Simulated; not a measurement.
# CsMgF3: a test of stability by relaxation, part 3 of 4

Aim: for CsMgF3, relax the cell and break the symmetry and see whether a relaxation comes back.

DFT PBEsol, scalar-relativistic, plane waves, PAW.

### 5 Reading the log

The program refused the input before any cycle. The line that matters: «line 7 column 17: `CSx` is not an element symbol (H … Og, case-exact)»

The element symbol can't be resolved, so no basis or potential can be found for that atom.

The cure: write the element's symbol correctly.

### 6 Zero of the scan

File input.yaml:

```yaml
crystal:
  lattice:
    - [4.1801898016, 0.0, 0.0]
    - [0.0, 4.1801898016, 0.0]
    - [0.0, 0.0, 4.1801898016]
  atoms:
    - { symbol: Cs, position: [0.0, 0.0, 0.0] }
    - { symbol: Mg, position: [0.5, 0.5, 0.5] }
    - { symbol: F, position: [0.0, 0.5, 0.5] }
    - { symbol: F, position: [0.5, 0.0, 0.5] }
    - { symbol: F, position: [0.5, 0.5, 0.0] }
basis:
  ecutwfc: 420
kpoints:
  mp_grid: { grid: [6, 6, 6] }
hamiltonian:
  xc: pbesol
scf:
  occupations: { method: gaussian, width: 0.05 }
output:
  forces: true
  stress: true
  eigenvalues: true
```

The run is started by

```console
$ dft run input.yaml --threads 1 --pin off --max-ram 2560MiB --backend cpu --events-out ev --progress --plain --runs-dir out
```

Log:

```text
Warning: RAYON_NUM_THREADS=1 ignored (pool sized by the plan → 1); use --threads N
Engine: dft, aarch64-unknown-linux-gnu
Pseudopotentials: kind: paw
Pseudopotential: Cs, paw, valence charge 9, recommended cutoff 420 eV (normal), Cs.paw
Pseudopotential: Mg, paw, valence charge 10, recommended cutoff 420 eV (normal), Mg.paw
Pseudopotential: F, paw, valence charge 7, recommended cutoff 420 eV (normal), F.paw
Functional definition: PBEsol
  exchange = pbesol_x
  correlation = pbesol_c
Crystal: 5 atoms, lattice volume = 73.045 Å³
Basis set: ecut = 420 eV, 1365 PW (Γ), exchange–correlation on 60×60×60 points (8 copies of the dense FFT grid, shifted against one another)
Bands: 25, of which v1, the nominal top of the filled ones, is band 20 counted from 1 (19 counted from 0)
Symmetry: 48 space group operations
Space group: Pm-3m (ITA 221), of the structure as read, at distance tolerance 4.2e-5 Å
k-points: 20 of 216
Non-local potential: Cs, projectors of the file, l = 0: 3, l = 1: 2, l = 2: 2, l = 3: 2
Non-local potential: Mg, projectors of the file, l = 0: 3, l = 1: 2, l = 2: 1
Non-local potential: F, projectors of the file, l = 0: 2, l = 1: 2, l = 2: 1
PAW form: soft (Blöchl's): semilocal exchange-correlation on the pseudo side does not see the compensation charge
PAW frozen core: Cs, regenerated for the run's functional, and the local potential with it (the file was generated under x = pbe(κ = 0.804, μ = 0.2195149727645171), c = pbe(β = 0.06672455060314922))
PAW frozen core: Mg, regenerated for the run's functional, and the local potential with it (the file was generated under x = pbe(κ = 0.804, μ = 0.2195149727645171), c = pbe(β = 0.06672455060314922))
PAW frozen core: F, regenerated for the run's functional, and the local potential with it (the file was generated under x = pbe(κ = 0.804, μ = 0.2195149727645171), c = pbe(β = 0.06672455060314922))
PAW one-centre angular grid: Cs, 194 points (default); XC on 64 Gauss nodes
PAW one-centre angular grid: Mg, 110 points (default); XC on 64 Gauss nodes
PAW one-centre angular grid: F, 110 points (default); XC on 64 Gauss nodes
Initial density: superposition of atomic densities (neutral atoms: chi_scale 0, normalization atom), corrected by the library's trained network
Initial wavefunctions: pseudopotential atomic-orbital guess
Functional: x = pbesol(κ = 0.804, μ = 0.12345679012345678), c = pbesol(β = 0.046)
SCF iter   1: F=—  HF=-9906.838042 eV  |F-HF|=—  |Δ(HF+E_count)|=         —  Δρ=1.36e-2  dr2=8.51e-2  ethr=1.77e-3  ⟨swp⟩=6.6  Hψ=2537  notcnv=0
preconditioner: auto → Resta (q_TF=auto, 2.468 Å⁻¹)  ε∞=3.2  [insulator: Δε(μ)=6.738 eV  Ē_g=16.576 eV  σ=0.050 eV  W_gap=1.00  n_scr=18 (ndim 8)  ℏωp=24.6 eV  f_vac=0.003  D(μ)=0.00/eV (n_scr^D=0)  ε∞_Penn≈3.2]
SCF iter   2: F=—  HF=-9906.813309 eV  |F-HF|=—  |Δ(HF+E_count)|=   2.47e-2  Δρ=2.61e-3  dr2=1.77e-3  ethr=2.13e-4  ⟨swp⟩=2.0  Hψ=1042  notcnv=0  defer=18
SCF iter   3: F=—  HF=-9906.813053 eV  |F-HF|=—  |Δ(HF+E_count)|=   2.56e-4  Δρ=8.46e-4  dr2=3.58e-4  ethr=4.42e-6  ⟨swp⟩=2.0  Hψ=781  notcnv=0
automatic band count: iteration 3 solves 24 bands in place of 25: the levels show a gap, and the empty bands left out lie too high to hold charge; the band table lists the bands solved (type scf.n_extra_bands for more)
SCF iter   4: F=—  HF=-9906.813166 eV  |F-HF|=—  |Δ(HF+E_count)|=   1.12e-4  Δρ=1.56e-4  dr2=1.29e-5  ethr=8.96e-7  ⟨swp⟩=2.4  Hψ=876  notcnv=0
SCF iter   5: F=—  HF=-9906.813222 eV  |F-HF|=—  |Δ(HF+E_count)|=   5.62e-5  Δρ=2.75e-5  dr2=4.66e-7  ethr=3.23e-8  ⟨swp⟩=2.0  Hψ=796  notcnv=0
SCF iter   6: F=-9906.813223 eV  HF=-9906.813223 eV  |F-HF|=2.06e-8  |Δ(HF+E_count)|=   7.12e-7  Δρ=8.43e-6  dr2=2.35e-8  ethr=2.50e-10  ⟨swp⟩=6.0  Hψ=2133  notcnv=0
SCF 1 converged in 6 iterations: F = -9906.813223 eV  dr2 = 2.35e-8
SCF converged after 6 iterations
Free energy (F): -9906.813223 eV
Harris-Foulkes:  -9906.813223 eV  (|F-HF|=2.06e-8)
Internal energy: -9906.813223 eV  (E = F + TS)
E sigma→0 (E₀):  -9906.813223 eV
Fermi energy:    7.299726 eV
--- Per-component energies (eV) ---
  E_band       = -414.222657
  E_kinetic    = 842.317995
  E_local      = -3545.321689  (includes V_loc(G=0)·N_el)
  E_nonlocal   = 348.145330
  E_hartree    = 1329.841298
  E_xc         = -440.905412
  E_vxc        = -472.423760  (∫ρ·V_xc dr)
  E_paw        = -5846.087869  (= ΣΔE_a)
  E_vpaw       = -246.632314  (= ΣTr[D̂ρ^β])
  E_aug_tail   = 0.006143  (compensation charges beyond the density's cutoff)
  E_ewald      = -2595.139370
  E_core_change = 0.330350  (= ΣΔE_core)
  E_smearing   = -0.000000  (= −TS)
  E_closure    = -0.000000  (closes the sum)
  Σ components = -9906.813223   (vs F -9906.813223, Δ=0.00e0)
--- Forces (eV/Å), atoms counted from 1 ---
  atom   1  Cs    -0.00000000     0.00000000     0.00000000
  atom   2  Mg     0.00000000     0.00000000     0.00000000
  atom   3  F      0.00000000    -0.00000000     0.00000000
  atom   4  F     -0.00000000    -0.00000000     0.00000000
  atom   5  F      0.00000000     0.00000000    -0.00000000
  max |Σ_I F_I| component: 1.06e-28 eV/Å
--- Stress (GPa, compression-positive) ---
       -0.012457      -0.000000       0.000000
       -0.000000      -0.012457       0.000000
        0.000000       0.000000      -0.012457
  P = ⅓ Tr σ = -0.0125 GPa (-0.125 kbar)
--- Band table (eV; the first three rows and the last of 20) ---
  k-point 0: bands = ["-67.4817", "-34.4287", "-34.4287", "-34.4287", "-16.2265", "-15.5429", "-15.5429", "-12.6887", "-0.4138", "-0.4138", "-0.4138", "2.0840", "2.0840", "2.0840", "3.0382", "3.0382", "3.0382", "3.8603", "3.8603", "3.8603", "10.7387", "12.3430", "12.3430", "15.2309"]
  k-point 1: bands = ["-67.4817", "-34.4295", "-34.4287", "-34.4287", "-16.1729", "-15.5713", "-15.5415", "-12.7164", "-0.3439", "-0.3045", "-0.3045", "1.9986", "2.0093", "2.0093", "2.9741", "3.0000", "3.0000", "3.5309", "3.7661", "3.7661", "11.2414", "12.6079", "12.8574", "15.3503"]
  k-point 2: bands = ["-67.4817", "-34.4311", "-34.4287", "-34.4287", "-16.0359", "-15.6580", "-15.5385", "-12.7717", "-0.1796", "-0.0329", "-0.0329", "1.7492", "1.7492", "1.8494", "2.8532", "2.9093", "3.0178", "3.0178", "3.5498", "3.5498", "12.3448", "13.1873", "13.8805", "15.5650"]
  k-point 19: bands = ["-67.4817", "-34.4318", "-34.4318", "-34.4318", "-15.6738", "-15.6738", "-15.6738", "-12.7577", "-1.1014", "-1.1014", "-1.1014", "0.0839", "2.6169", "2.6169", "3.5826", "3.5826", "3.5826", "3.7312", "3.7312", "3.7312", "12.7191", "12.7191", "12.7191", "16.3980"]
```

Run time: 2.5 s. Hardware: 1 thread of Arm Neoverse V1, shared host; peak memory 0.33 GiB.

The reference gives a free energy of -9906.8132 eV, pressure -0.01 GPa, largest force 0.000 eV/Å and gap on the mesh 6.88 eV.

### 7 The disturbance

All atoms moved at random, sigma 0.25 Å a component. Displacements in the unstrained cell, with the mean shift removed:

```
atom  ux (Å)  uy (Å)  uz (Å)
 Cs1   0.276   0.028  -0.369
 Mg2   0.138  -0.089   0.226
  F3  -0.014  -0.138   0.362
  F4  -0.369   0.266   0.170
  F5  -0.031  -0.066  -0.389
```

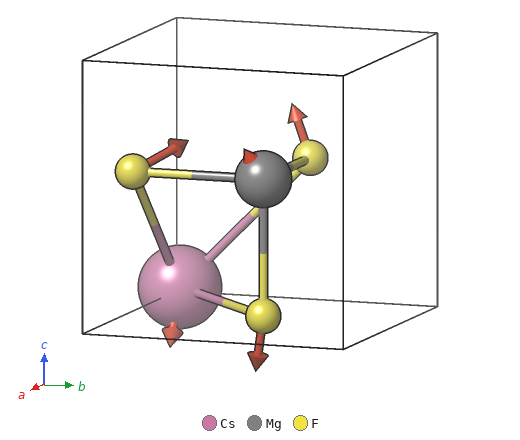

The displacements as arrows, enlarged. Each atom of the cell is drawn once.

### 8 The disturbed cell, one point

File input.yaml:

```yaml
crystal:
  lattice:
    - [4.1801898016, 0.0, 0.0]
    - [0.0, 4.1801898016, 0.0]
    - [0.0, 0.0, 4.1801898016]
  atoms:
    - { symbol: Cs, position: [0.0660828166, 0.0066677518, -0.0883276559] }
    - { symbol: Mg, position: [0.5330219525, 0.478591609, 0.5540123275] }
    - { symbol: F, position: [-0.0034321923, 0.4670484974, 0.5866053637] }
    - { symbol: F, position: [0.4118000702, 0.0635775117, 0.5406998143] }
    - { symbol: F, position: [0.492527353, 0.4841146301, -0.0929898495] }
basis:
  ecutwfc: 420
kpoints:
  mp_grid: { grid: [6, 6, 6] }
hamiltonian:
  xc: pbesol
scf:
  occupations: { method: gaussian, width: 0.05 }
output:
  forces: true
  stress: true
  eigenvalues: true
```

The run is started by

```console
$ dft run input.yaml --threads 1 --pin off --max-ram 2560MiB --backend cpu --events-out ev --progress --plain --runs-dir out
```

Log, cut to the lines that bear on the results:

```text
Warning: RAYON_NUM_THREADS=1 ignored (pool sized by the plan → 1); use --threads N
[...]
[... 5 set-up lines as earlier in the session ...]
[...]
Crystal: 5 atoms, lattice volume = 73.045 Å³
[...]
  atom   2  Mg     1.37162642     1.05774773   -12.66888805
  atom   3  F     -0.48074373     1.61061853    -2.58844380
  atom   4  F      3.73333664    -1.88023311    -4.40206607
  atom   5  F     -0.68804104     1.11146202    13.82918188
[...]
--- Stress (GPa, compression-positive) ---
       18.806554       2.255505     -15.007501
        2.255506      21.866754      -2.112148
      -15.007495      -2.112147      60.487986
  P = ⅓ Tr σ = 33.7204 GPa (337.204 kbar)
--- Band table (eV; the first three rows and the last of 112) ---
[... band rows left out ...]
[...]
```

It took 24 s on 1 thread of Arm Neoverse V1, shared host; peak memory 0.46 GiB.

(Part 3 of 4 ends here.)
